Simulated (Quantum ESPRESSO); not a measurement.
# Which axis? Three views of CoTe₂

CoTe₂ (space group Pnnm, No. 58); a = 5.240 Å, b = 6.169 Å and c = 3.849 Å. Cell and atoms were relaxed with LDA in Quantum ESPRESSO.

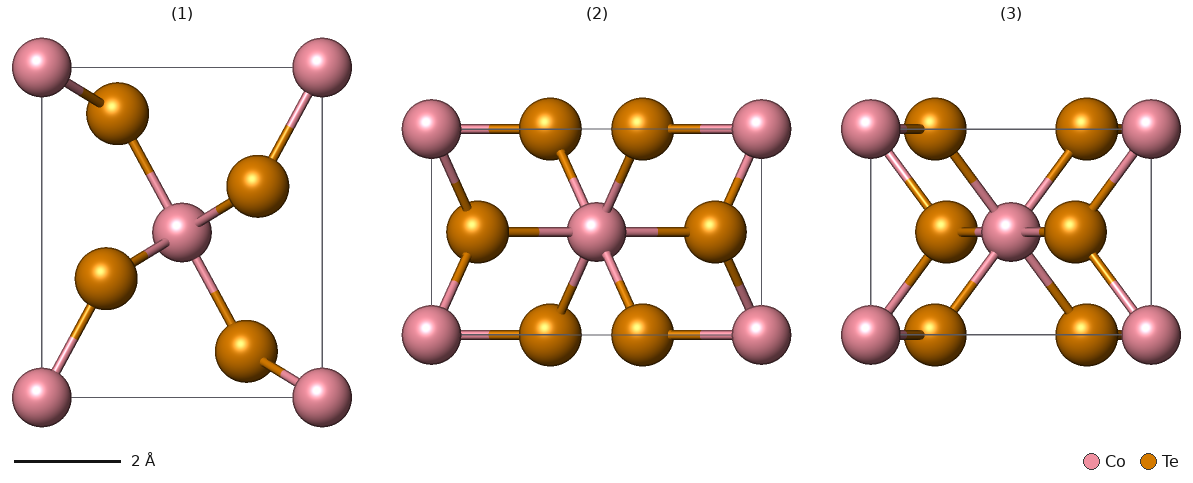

## Questions

1. Panel (1) looks down which axis?
2. Panel (2) looks down which axis?
3. Panel (3) looks down which axis?

## Answers

1. Down c: its outline is spanned by a and b (5.24 by 6.17 Å), which the scale bar confirms.
2. Down a: its outline is spanned by b and c (6.17 by 3.85 Å), which the scale bar confirms.
3. Down b: its outline is spanned by a and c (5.24 by 3.85 Å), which the scale bar confirms.

Atoms that lie behind one another merge in such a view: the 15 balls drawn show at 11 places down a, 11 places down b and 9 places down c.

Cost of the run (Quantum ESPRESSO's pw.x, cell relaxation, LDA, spin-polarised, CoTe2, 6 atoms, k-mesh 6×6×8, cutoff 612.3 eV): 11 min of wall time on 8 MPI ranks of Arm Neoverse V2, shared host.

[This study's Quantum ESPRESSO runs used version 7.5.]
